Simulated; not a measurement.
Single-point calculation of CH4BO

CH4BO, multiplicity 2, computed with UHF-CCSD(T), frozen core/def2-TZVPP.

The geometry comes from this level: PBE0-D4/def2-TZVP.

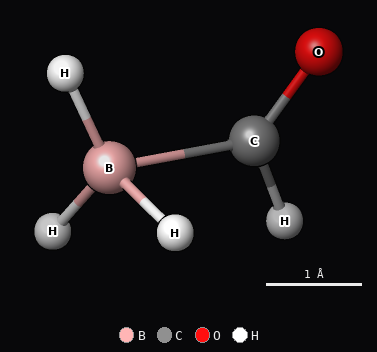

Fig. 1: The structure (ball-and-stick view, seen at a tilt).

**The input**
```yaml
crystal:
  periodic: [false, false, false]
  atoms:
    - {symbol: B, position_ang: [-0.438134, 0.271669, -0.602776]}
    - {symbol: C, position_ang: [0.373449, -0.361590, 0.714005]}
    - {symbol: O, position_ang: [0.579512, -1.506437, 0.917482]}
    - {symbol: H, position_ang: [-1.056941, -0.573647, -1.176779]}
    - {symbol: H, position_ang: [-0.936340, 1.305942, -0.254733]}
    - {symbol: H, position_ang: [0.738388, 0.449811, 1.375231]}
    - {symbol: H, position_ang: [0.740067, 0.414254, -0.972430]}
basis:
  gaussian: {orbitals: def2-TZVPP}
magnetization: {spin_polarized: true, initial_magnetization: 1}
correlation: {method: ccsd_t}
scf: {omitted_lower_state_checks: [cluster_reference]}
```

Machine: 2 threads of Arm Neoverse V1, 95 GiB of memory available, shared host.

Run as:
```bash
dft run in.yaml --threads 2 --pin off --events-out ev --progress --plain --max-ram 4352MiB
```

**What the program printed**
```
Functional definition: HF
  name "HF"
  cite "Fock, Z. Phys. 61, 126 (1930) doi:10.1007/BF01340294"
  parent pbe
  exchange = exact_x
  correlation = 0
these checks for a lower state are left out or cut short: cluster_reference
887 factors; integrals over basis functions are off by at most 1.2e-3 eV
mean field evaluation 1: about -3798.9943 eV, gradient 2.0e1 eV
mean field evaluation 2: about -3798.9988 eV, gradient 2.0e1 eV
mean field evaluation 4: about -3801.1476 eV, gradient 3.4e0 eV
mean field evaluation 8: about -3801.3101 eV, gradient 4.2e-1 eV
mean field evaluation 16: about -3801.3280 eV, gradient 1.4e-6 eV
mean field -3801.32803093 eV, -139.6962285042 hartree, gradient 1.4e-6 eV, S^2 0.784463; 2 other end points of the search recorded, 0 dependent functions left out
3 core orbitals not correlated: weight in the atoms' cores, before any rotation towards them, 1.000 or more for the frozen orbitals, at most 0.000 for the correlated occupied ones
reference -3801.32803093 eV, -139.6962285042 hartree; 9, 8 occupied and 137, 138 virtual orbitals, 887 factors
second order -13.54366536 eV of doubles, -0.00000000 eV of singles
cycle   1  -13.80912743 eV  change   -2.7e-1 eV  update   1.1e-1
cycle   2  -14.29231003 eV  change   -4.8e-1 eV  update   3.9e-2
cycle   3  -14.44177421 eV  change   -1.5e-1 eV  update   2.9e-2
cycle   4  -14.44663894 eV  change   -4.9e-3 eV  update   1.4e-2
cycle   5  -14.45104117 eV  change   -4.4e-3 eV  update   6.9e-3
cycle   6  -14.45541512 eV  change   -4.4e-3 eV  update   3.2e-3
cycle   7  -14.45597058 eV  change   -5.6e-4 eV  update   1.4e-3
cycle   8  -14.45695711 eV  change   -9.9e-4 eV  update   8.9e-4
cycle   9  -14.45687326 eV  change    8.4e-5 eV  update   4.8e-4
cycle  10  -14.45672607 eV  change    1.5e-4 eV  update   2.6e-4
cycle  11  -14.45692250 eV  change   -2.0e-4 eV  update   1.3e-4
cycle  12  -14.45689224 eV  change    3.0e-5 eV  update   6.2e-5
cycle  13  -14.45691447 eV  change   -2.2e-5 eV  update   2.7e-5
cycle  14  -14.45688651 eV  change    2.8e-5 eV  update   1.3e-5
cycle  15  -14.45687513 eV  change    1.1e-5 eV  update   6.3e-6
```

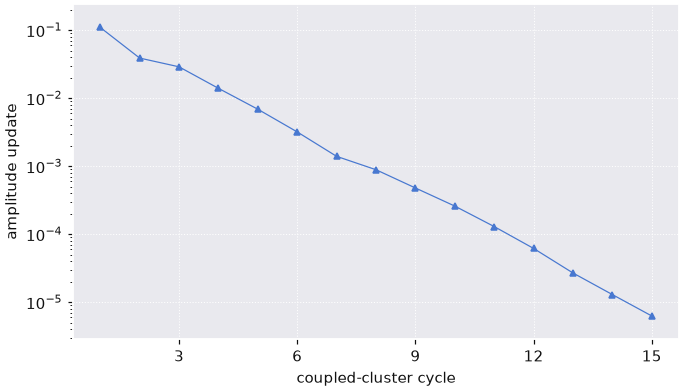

Fig. 2: Convergence of the coupled-cluster equations: amplitude update against the coupled-cluster cycle. The residual falls at every step.

```
perturbative correction -0.62917240 eV, -0.0231216593 hartree
Total energy: -3816.41407847 eV, -140.2506305254 hartree
Checks for a lower state left out: cluster_reference
```

**Results in brief**

- outcome: converged
- total energy: −3816.4141 eV
- mean-field energy: −3801.3280 eV
- CCSD correlation: −14.4569 eV
- (T) correction: −0.6292 eV
- T1 diagnostic: 0.033
- ⟨S²⟩: 0.784
- SCF solution under orbital rotations: stable
- wall time: 80 s (CPU time 2.6 min)
- peak memory: 2.3 GiB
